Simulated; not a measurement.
## Single-point calculation of Gd$_{2}$CCl

- system: Gd$_{2}$CCl (4 atoms in the cell)
- method: DFT PBE, scalar-relativistic, plane waves, PAW, spin-polarised

The structure derives from a Materials Project entry.

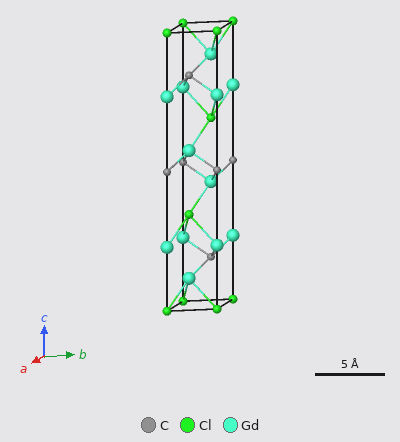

Fig. 1: The input geometry (ball-and-stick view of the cell 3 times as large as that of the calculation, set on its symmetry axes, seen slightly off an axis). An atom can appear more than once, as a periodic image. Near neighbours in the periodic cell (some may lie outside the picture): C has 6 Gd at 2.50 Å; Cl has 6 Gd at 3.03 Å; Gd has 3 C at 2.50 Å and 3 Cl at 3.03 Å.

## Input file
```yaml
crystal:
  lattice:
    - [1.85467565, 1.07079749, 6.88050504]
    - [-1.85467565, 1.07079749, 6.88050504]
    - [0.0, -2.14159497, 6.88050504]
  atoms:
    - { symbol: C, position: [0.5, 0.5, 0.5] }
    - { symbol: Cl, position: [0.0, 0.0, 0.0] }
    - { symbol: Gd, position: [0.77051407, 0.77051407, 0.77051407], spin: 7.0 }
    - { symbol: Gd, position: [0.22948593, 0.22948593, 0.22948593], spin: 7.0 }
basis:
  ecutwfc: 420
kpoints:
  mp_grid: { grid: [6, 6, 6] }
hamiltonian:
  xc: pbe
scf:
  occupations: { method: gaussian, width: 0.1 }
  lower_state_search: "off"
output:
  forces: true
  stress: true
  eigenvalues: true
  populations: true
  hubbard: { sites: [{ species: Gd, l: f }] }
magnetization:
  spin_polarized: true
```

Run on 8 threads of Arm Neoverse V2, 24 GiB of memory available, shared host.

Run as:
```bash
dft run input.yaml --threads 8 --pin off --max-ram 14336MiB --backend cpu --events-out ev --progress --plain --runs-dir out
```

## Output
```
basis.fft_grid_basis auto: the FFT boxes are laid along the combinations [[1, 0, -1], [0, 1, -1], [0, 0, 1]] of the cell's own vectors, 3.709, 3.709 and 7.206 Å long. The dense box has 25×25×50 points. Along the cell's own vectors, as sized, it would have 50×50×50, 4.00 times as many. Of the 12 symmetry operations that the crystal satisfies within crystal.symmetry.tolerance (time reversal apart; of a slab, those that keep its plane) the dense box along the cell's own vectors carries 12, and the one as laid loses 8 of those. basis.fft_grid_basis: typed keeps the cell's own vectors: state it where this run's energies or levels are differenced outside the engine with another run's, or held beside a run that keeps those vectors.
Gd: projections on atomic orbitals take those of the free atom [Kr 4d10] 4f7 5s2 5p6 5d1 6s2, of charge +0.00 (hamiltonian.pseudopotentials.projection_atoms); the dataset's partial waves leave at most 2.5e-4 of an orbital's norm unspanned inside its sphere
Engine: dft, aarch64-unknown-linux-gnu
Pseudopotentials: kind: paw
Pseudopotential: C, paw, valence charge 4, recommended cutoff 420 eV (normal), C.paw
Pseudopotential: Cl, paw, valence charge 7, recommended cutoff 420 eV (normal), Cl.paw
Pseudopotential: Gd, paw, valence charge 18, recommended cutoff 420 eV (normal), Gd.paw
Functional definition: PBE
  parameter kappa = 0.804
  parameter beta = 0.06672455060314922
  exchange = pbe_x(kappa = kappa, mu = beta*pi^2/3)
  correlation = pbe_c(beta = beta)
Crystal: 4 atoms, lattice volume = 81.987 Å³
Basis set: ecut = 420 eV, 1595 PW (Γ), FFT grids on a1−a3, a2−a3, a3, exchange–correlation on 50×50×100 points (8 copies of the dense FFT grid, shifted against one another)
Bands: 37, of which v1, the nominal top of the filled ones, is band 24 counted from 1 (23 counted from 0)
Symmetry: 12 space group operations
Space group: R-3m (ITA 166), of the structure as read, at distance tolerance 4.3e-5 Å
Magnetic group: BNS 166.97 (UNI 1327), of the structure as read, at distance tolerance 4.3e-5 Å
k-points: 32 of 216
Non-local potential: C, projectors of the file, l = 0: 2, l = 1: 2, l = 2: 1
Non-local potential: Cl, projectors of the file, l = 0: 2, l = 1: 2, l = 2: 2
Non-local potential: Gd, projectors of the file, l = 0: 3, l = 1: 2, l = 2: 2, l = 3: 3
PAW form: soft (Blöchl's): semilocal exchange-correlation on the pseudo side does not see the compensation charge
PAW one-centre angular grid: C, 110 points (default); XC on 64 Gauss nodes
PAW one-centre angular grid: Cl, 110 points (default); XC on 64 Gauss nodes
PAW one-centre angular grid: Gd, 590 points (default); XC on 64 Gauss nodes
Initial density: superposition of atomic densities (chi_scale 0.1, normalization cell, long waves kept (reshape's long-wave potential 0.25 eV rms))
Starting moments: Σ|m| = 14 μB on 2 of 4 sites
Initial wavefunctions: pseudopotential atomic-orbital guess
Functional: x = pbe(κ = 0.804, μ = 0.2195149727645171), c = pbe(β = 0.06672455060314922)
SCF iter   1: F=—  HF=-20011.694586 eV  |F-HF|=—  |Δ(HF+E_count)|=         —  Δρ=2.37e-1 (↑2.37e-1 ↓1.61e-1)  dr2=2.92e2  dr2_m=9.21e0  M=10.612 μB ∫|m|=10.830 μB  β_m=0.09  ethr=3.10e-3  ⟨swp⟩=5.2  Hψ=9282  notcnv=0
Mixer restart at iter 1: flushing history
preconditioner: auto → Kerker (q_TF=auto, 2.487 Å⁻¹)  [metal: Δε(μ)=0.003 eV  Ē_g=10.975 eV  σ=0.100 eV  W_gap=0.02  n_scr=28 (ndim 8)  ℏωp=26.9 eV  f_vac=0.000  D(μ)=29.74/eV (n_scr^D=748)]
spin=Collinear: Kerker preconditioning applied to the charge; magnetization (m = ρ↑ − ρ↓) channel mixes plain (no charge-response kernel on spin).
SCF iter   2: F=—  HF=-20005.227725 eV  |F-HF|=—  |Δ(HF+E_count)|=    6.47e0  Δρ=2.42e-1 (↑1.96e-1 ↓2.42e-1)  dr2=7.82e1  dr2_m=3.27e1  M=14.207 μB ∫|m|=14.439 μB  β_m=0.25  ethr=3.10e-3  ⟨swp⟩=3.5  Hψ=5348  notcnv=0  defer=207
Mixer restart at iter 2: flushing history
SCF iter   3: F=—  HF=-20003.113082 eV  |F-HF|=—  |Δ(HF+E_count)|=    2.11e0  Δρ=1.91e-1 (↑1.53e-1 ↓1.91e-1)  dr2=6.15e1  dr2_m=1.97e1  M=14.041 μB ∫|m|=14.282 μB  β_m=0.41  ethr=3.10e-3  ⟨swp⟩=2.7  Hψ=5008  notcnv=0  defer=210
Mixer restart at iter 3: flushing history
SCF iter   4: F=—  HF=-20000.097483 eV  |F-HF|=—  |Δ(HF+E_count)|=    3.02e0  Δρ=1.27e-1 (↑9.72e-2 ↓1.27e-1)  dr2=3.95e1  dr2_m=7.99e0  M=13.807 μB ∫|m|=14.138 μB  β_m=0.66  ethr=3.10e-3  ⟨swp⟩=2.1  Hψ=4416  notcnv=0  defer=212
Mixer restart at iter 4: flushing history
SCF iter   5: F=—  HF=-19997.455724 eV  |F-HF|=—  |Δ(HF+E_count)|=    2.64e0  Δρ=6.07e-2 (↑4.33e-2 ↓6.07e-2)  dr2=2.18e1  dr2_m=1.31e0  M=13.605 μB ∫|m|=13.951 μB  β_m=1.00  ethr=3.10e-3  ⟨swp⟩=2.6  Hψ=4771  notcnv=0  defer=218
SCF iter   6: F=—  HF=-19996.482630 eV  |F-HF|=—  |Δ(HF+E_count)|=   9.73e-1  Δρ=1.76e-2 (↑1.72e-2 ↓1.76e-2)  dr2=7.37e0  dr2_m=1.08e-2  M=13.555 μB ∫|m|=13.774 μB  β_m=1.00  ethr=3.10e-3  ⟨swp⟩=3.2  Hψ=4825  notcnv=0  defer=233
SCF iter   7: F=—  HF=-19997.969348 eV  |F-HF|=—  |Δ(HF+E_count)|=    1.49e0  Δρ=1.98e-2 (↑1.74e-2 ↓1.98e-2)  dr2=3.34e0  dr2_m=6.35e-2  M=13.845 μB ∫|m|=14.018 μB  β_m=1.00  ethr=3.10e-3  ⟨swp⟩=3.5  Hψ=4271  notcnv=0  defer=227
SCF iter   8: F=—  HF=-19998.210175 eV  |F-HF|=—  |Δ(HF+E_count)|=   2.41e-1  Δρ=1.39e-2 (↑1.39e-2 ↓1.28e-2)  dr2=1.10e0  dr2_m=2.54e-3  M=13.874 μB ∫|m|=14.028 μB  β_m=1.00  ethr=3.10e-3  ⟨swp⟩=4.3  Hψ=4749  notcnv=0  defer=218
SCF iter   9: F=—  HF=-19998.698768 eV  |F-HF|=—  |Δ(HF+E_count)|=   4.89e-1  Δρ=1.20e-2 (↑1.20e-2 ↓8.50e-3)  dr2=2.75e-1  dr2_m=5.07e-2  M=14.069 μB ∫|m|=14.226 μB  β_m=1.00  ethr=2.34e-3  ⟨swp⟩=3.6  Hψ=4313  notcnv=0  defer=214
SCF iter  10: F=—  HF=-19998.885562 eV  |F-HF|=—  |Δ(HF+E_count)|=   1.87e-1  Δρ=5.58e-3 (↑5.58e-3 ↓4.14e-3)  dr2=7.71e-2  dr2_m=7.14e-3  M=14.196 μB ∫|m|=14.364 μB  β_m=1.00  ethr=5.85e-4  ⟨swp⟩=3.3  Hψ=3435  notcnv=0  defer=214
SCF iter  11: F=—  HF=-19999.041257 eV  |F-HF|=—  |Δ(HF+E_count)|=   1.56e-1  Δρ=2.69e-3 (↑2.69e-3 ↓1.74e-3)  dr2=3.09e-2  dr2_m=7.39e-4  M=14.261 μB ∫|m|=14.441 μB  β_m=0.30  ethr=1.64e-4  ⟨swp⟩=2.7  Hψ=4703  notcnv=0  defer=208
Mixer restart at iter 11: flushing history
spin-set hold released at iteration 11 (site moments contracting): the magnetisation degrees of freedom join the quasi-Newton model from the next iteration; the mixer history was flushed
SCF iter  12: F=—  HF=-19999.137172 eV  |F-HF|=—  |Δ(HF+E_count)|=   9.59e-2  Δρ=2.11e-3 (↑2.11e-3 ↓1.79e-3)  dr2=2.16e-2  dr2_m=9.50e-4  M=14.298 μB ∫|m|=14.482 μB  β_m=0.65  ethr=6.58e-5  ⟨swp⟩=1.5  Hψ=2618  notcnv=0  defer=208
SCF iter  13: F=—  HF=-19999.241112 eV  |F-HF|=—  |Δ(HF+E_count)|=   1.04e-1  Δρ=1.58e-3 (↑1.13e-3 ↓1.58e-3)  dr2=8.86e-3  dr2_m=1.46e-4  M=14.360 μB ∫|m|=14.559 μB  β_m=0.57  ethr=4.60e-5  ⟨swp⟩=2.0  Hψ=4219  notcnv=0  defer=208
SCF iter  14: F=—  HF=-19999.238139 eV  |F-HF|=—  |Δ(HF+E_count)|=   2.97e-3  Δρ=9.16e-4 (↑8.69e-4 ↓9.16e-4)  dr2=4.56e-3  dr2_m=1.58e-4  M=14.390 μB ∫|m|=14.595 μB  β_m=0.68  ethr=1.89e-5  ⟨swp⟩=3.0  Hψ=4541  notcnv=0  defer=206
SCF iter  15: F=—  HF=-19999.238131 eV  |F-HF|=—  |Δ(HF+E_count)|=   7.85e-6  Δρ=4.79e-4 (↑4.79e-4 ↓4.48e-4)  dr2=2.01e-3  dr2_m=5.07e-5  M=14.401 μB ∫|m|=14.612 μB  β_m=0.84  ethr=9.71e-6  ⟨swp⟩=1.6  Hψ=2271  notcnv=0  defer=206
SCF iter  16: F=—  HF=-19999.238059 eV  |F-HF|=—  |Δ(HF+E_count)|=   7.18e-5  Δρ=1.36e-4 (↑1.30e-4 ↓1.36e-4)  dr2=3.06e-4  dr2_m=3.96e-7  M=14.417 μB ∫|m|=14.637 μB  β_m=0.92  ethr=4.28e-6  ⟨swp⟩=2.5  Hψ=3460  notcnv=0  defer=206
SCF iter  17: F=—  HF=-19999.237989 eV  |F-HF|=—  |Δ(HF+E_count)|=   6.97e-5  Δρ=6.94e-5 (↑5.09e-5 ↓6.94e-5)  dr2=1.67e-5  dr2_m=4.66e-7  M=14.422 μB ∫|m|=14.644 μB  β_m=0.93  ethr=6.51e-7  ⟨swp⟩=2.5  Hψ=3443  notcnv=0  defer=206
SCF iter  18: F=—  HF=-19999.237989 eV  |F-HF|=—  |Δ(HF+E_count)|=   1.76e-7  Δρ=3.59e-5 (↑3.59e-5 ↓2.69e-5)  dr2=5.74e-6  dr2_m=3.92e-7  M=14.422 μB ∫|m|=14.644 μB  β_m=0.96  ethr=3.56e-8  ⟨swp⟩=2.0  Hψ=3251  notcnv=0  defer=206
SCF iter  19: F=—  HF=-19999.237990 eV  |F-HF|=—  |Δ(HF+E_count)|=   9.50e-7  Δρ=1.61e-5 (↑1.41e-5 ↓1.61e-5)  dr2=6.18e-7  dr2_m=1.09e-7  M=14.421 μB ∫|m|=14.643 μB  β_m=0.98  ethr=1.22e-8  ⟨swp⟩=2.0  Hψ=3680  notcnv=0  defer=206
SCF iter  20: F=-19999.237991 eV  HF=-19999.237991 eV  |F-HF|=2.23e-8  |Δ(HF+E_count)|=   5.75e-7  Δρ=6.95e-6 (↑3.75e-6 ↓6.95e-6)  dr2=3.73e-8  dr2_m=1.24e-8  M=14.420 μB ∫|m|=14.641 μB  ethr=2.13e-10  ⟨swp⟩=12.4  Hψ=15479  notcnv=0
SCF 1 converged in 20 iterations: F = -19999.237991 eV  dr2 = 3.73e-8
  greatest PAW one-centre occupation: 0.999 electrons in one spin orbital (limit 2), on the Gd atom at site 3 (counted from 0), in its partial waves of l = 0
```

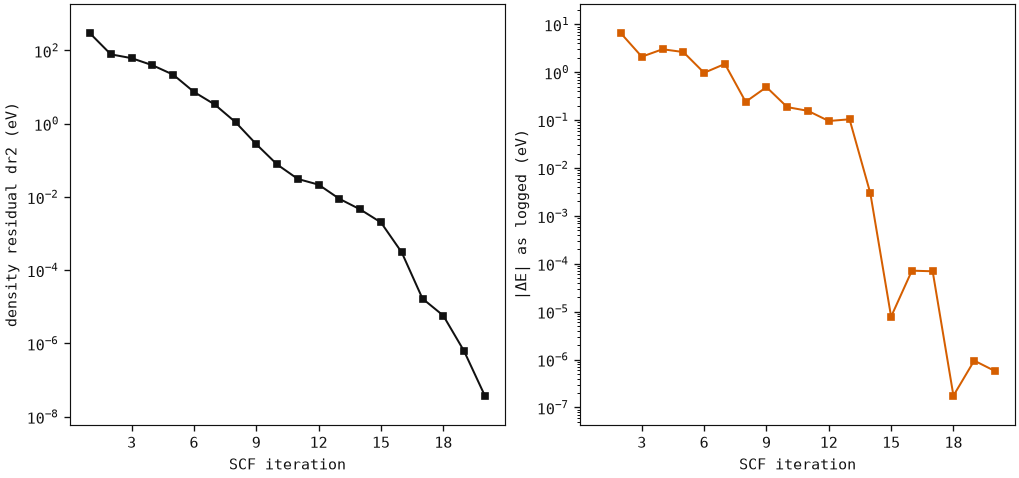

Fig. 2: Convergence of the self-consistent field: density residual dr2 and size of the energy change against the SCF iteration. The residual falls at every step.

```
SCF converged after 20 iterations
Magnetization: 14.4199 μB (30.7100 up, 16.2900 down)
Absolute magnetization: 14.6413 μB (∫|ρ↑−ρ↓|, with the PAW one-centre terms)
Spin contamination: 0.0306 ħ² per cell (⟨S²⟩ above its minimum at these occupations)
Per-site moments (μB) at R_I (Å): [(-0.10546417726833797, 1.0327191389072314), (0.008334276643687143, 1.2499030243683544), (6.918182700006951, 1.0327191389072314), (6.918182700006952, 1.0327191389072319)]
Free energy (F): -19999.237991 eV
Harris-Foulkes:  -19999.237991 eV  (|F-HF|=2.23e-8)
Internal energy: -19999.227801 eV  (E = F + TS)
E sigma→0 (E₀):  -19999.232896 eV
Entropy (-TS):   -0.010190 eV (-2.548 meV/atom)
Fermi energy:    13.132448 eV
--- Per-component energies (eV) ---
  E_band       = 18.112379
  E_kinetic    = 1059.281003
  E_local      = -4624.840750  (includes V_loc(G=0)·N_el)
  E_nonlocal   = 630.669565
  E_hartree    = 1926.634195
  E_xc         = -624.958483
  E_vxc        = -691.803417  (∫ρ·V_xc dr)
  E_paw        = -13655.311502  (= ΣΔE_a)
  E_vpaw       = -208.454415  (= ΣTr[D̂ρ^β])
  E_aug_tail   = 0.000094  (compensation charges beyond the density's cutoff)
  E_ewald      = -4710.701923
  E_smearing   = -0.010190  (= −TS)
  E_closure    = -0.000000  (closes the sum)
  Σ components = -19999.237991   (vs F -19999.237991, Δ=0.00e0)
--- Forces (eV/Å), atoms counted from 1 ---
  atom   1  C      0.00000000     0.00000000     0.00000000
  atom   2  Cl     0.00000000     0.00000000     0.00000000
  atom   3  Gd     0.00000000    -0.00000000    -0.02591022
  atom   4  Gd     0.00000000     0.00000000     0.02591022
  max |Σ_I F_I| component: 6.66e-31 eV/Å
--- Stress (GPa, compression-positive) ---
       -0.457409       0.000000       0.000000
        0.000000      -0.457409       0.000000
        0.000000       0.000000       0.185501
  P = ⅓ Tr σ = -0.2431 GPa (-2.431 kbar)
--- Band table (eV; the first three rows and the last of 64) ---
  k-point 0 ↑: bands = ["-31.9097", "-31.8346", "-9.8710", "-9.1677", "-9.1677", "-9.1594", "-9.0647", "-9.0647", "-4.9766", "3.8003", "5.9398", "7.5496", "7.5496", "8.4449", "8.5250", "8.5308", "8.5308", "8.5661", "8.5661", "8.5813", "8.6053", "8.6486", "8.6486", "8.6678", "8.6678", "8.7061", "8.7143", "10.1726", "11.4429", "11.4429", "13.9630", "14.0745", "14.1497", "14.1497", "15.5771", "15.5771", "16.7733"]
  k-point 1 ↑: bands = ["-31.8974", "-31.8312", "-9.8119", "-9.3468", "-9.2127", "-9.1956", "-9.1187", "-9.0754", "-4.8974", "3.9237", "6.0828", "7.0687", "7.4533", "8.4611", "8.5260", "8.5405", "8.5421", "8.5791", "8.5837", "8.6046", "8.6105", "8.6454", "8.6570", "8.6596", "8.6635", "8.6850", "8.7237", "10.3925", "10.8119", "11.4799", "13.3791", "14.3235", "14.7748", "14.8415", "15.3700", "15.6667", "16.6384"]
  k-point 2 ↑: bands = ["-31.8702", "-31.8271", "-9.7327", "-9.5990", "-9.3676", "-9.2923", "-9.1606", "-9.1057", "-4.7589", "4.1407", "6.1114", "6.3526", "7.2670", "8.4787", "8.5442", "8.5699", "8.5840", "8.5870", "8.6085", "8.6129", "8.6237", "8.6413", "8.6514", "8.6579", "8.6618", "8.6671", "8.7398", "10.1819", "11.1366", "11.4959", "12.5640", "14.5426", "15.1157", "15.5790", "15.9258", "16.7460", "17.2044"]
  k-point 31 ↓: bands = ["-28.8220", "-28.7289", "-7.6376", "-7.1895", "-6.8447", "-6.8447", "-6.7295", "-6.7295", "-4.6846", "3.7354", "6.6198", "7.6718", "7.6718", "9.6489", "11.1264", "11.1264", "13.4145", "13.6580", "13.6677", "13.7301", "13.7301", "13.7862", "13.8541", "13.8541", "13.8689", "13.8689", "13.9421", "13.9421", "13.9901", "14.0048", "14.7714", "15.4844", "15.4844", "15.7689", "17.2488", "17.2488", "17.5324"]
--- Löwdin populations: 4 sites ---
  site symbol       q [e]    m [muB]
     0      C      4.6575    -0.1322
     1     Cl      7.2073     0.0024
     2     Gd     17.5287     7.2723
     3     Gd     17.5287     7.2723
  spilling = 0.001655 (of n_electrons = 47.000000)
--- Occupation matrices: 2 shells (Löwdin-built; ε = 2.00e-2, provisional) ---
  Gd2 f_4F: site group C3v (3m)
  Gd2 f_4F up     Tr n = 6.9905  λ = 0.998 0.998 0.998 0.999 0.999 0.999 0.999  [7× z3 0.14 E(0.57)]
  Gd2 f_4F dn     Tr n = 0.1190  λ = 0.009 0.011 0.011 0.016 0.019 0.027 0.027  [7× z3 0.14 E(0.57)]
  Gd3 f_4F: site group C3v (3m)
  Gd3 f_4F up     Tr n = 6.9905  λ = 0.998 0.998 0.998 0.999 0.999 0.999 0.999  [7× z3 0.14 E(0.57)]
  Gd3 f_4F dn     Tr n = 0.1190  λ = 0.009 0.011 0.011 0.016 0.019 0.027 0.027  [7× z3 0.14 E(0.57)]
  Tr n, λ and their labels are of the run-group-symmetrised matrices; stabiliser: 12 of 24 elements of G0×{1,Θ} (closed), max defect 2.5e-15 at τ = 4.2e-3
```

## File populations.tsv
```
# site	symbol	l	j	q_up	q_dn
# orbitals = lowdin
# n_electrons = 47.000000
# spilling = 0.001655
# projection_atom_Gd: [Kr 4d10] 4f7 5s2 5p6 5d1 6s2
0	C	0_2S	-	0.638518	0.658275
0	C	1_2P	-	1.624162	1.736576
1	Cl	0_3S	-	0.909990	0.908580
1	Cl	1_3P	-	2.694862	2.693860
2	Gd	0_5S	-	0.981564	0.983103
2	Gd	0_6S	-	0.213557	0.194582
2	Gd	1_5P	-	2.982752	2.973253
2	Gd	2_5D	-	1.232084	0.858308
2	Gd	3_4F	-	6.990546	0.118950
3	Gd	0_5S	-	0.981564	0.983103
3	Gd	0_6S	-	0.213557	0.194582
3	Gd	1_5P	-	2.982752	2.973253
3	Gd	2_5D	-	1.232084	0.858308
3	Gd	3_4F	-	6.990546	0.118950
```

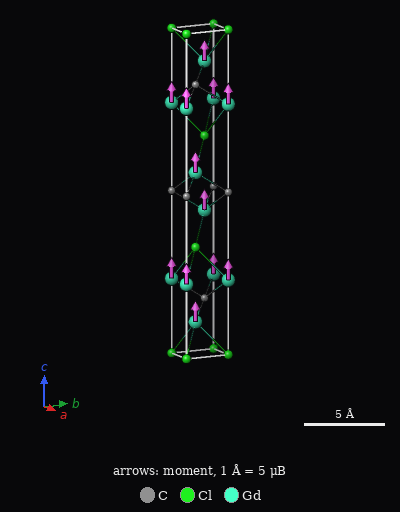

Fig. 3: Magnetic moments of the sites as pink arrows (ball-and-stick view of the cell 3 times as large as that of the calculation, set on its symmetry axes, seen slightly off an axis); small moments hardly show. The run is collinear, so the axis drawn is arbitrary. Site moments: Gd3, Gd4 (6.92 μB); C1 (−0.11 μB). They are counted near the atoms and needn't add up to the moment of the cell. Atoms are counted from 1 in the order of the input.

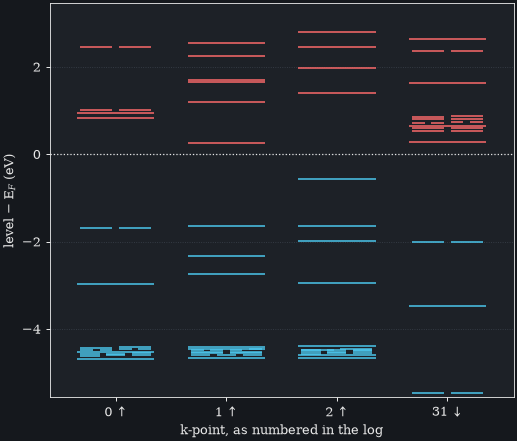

Fig. 4: Kohn–Sham levels near the Fermi level (dotted) at the few k-points that the log prints; levels within 0.02 eV of each other stand side by side. The system is metallic on the full mesh.

## Key numbers

| quantity | value |
| --- | --- |
| outcome | converged |
| space group (tolerance 0.01 Å) | R-3m (166) |
| electrons treated | 47 |
| free energy | −19999.2380 eV |
| Fermi energy | 13.132 eV |
| gap on the k-point mesh | none (metallic) |
| net moment of the cell | 14.42 μB |
| integrated absolute moment | 14.64 μB |
| pressure | −0.24 GPa |
| largest force (length of the vector) | 0.026 eV/Å |
| wall time | 3.4 s (CPU time 23 s) |
| peak memory | 0.6 GiB |

## Remarks

The electronic state found may not be the lowest one.
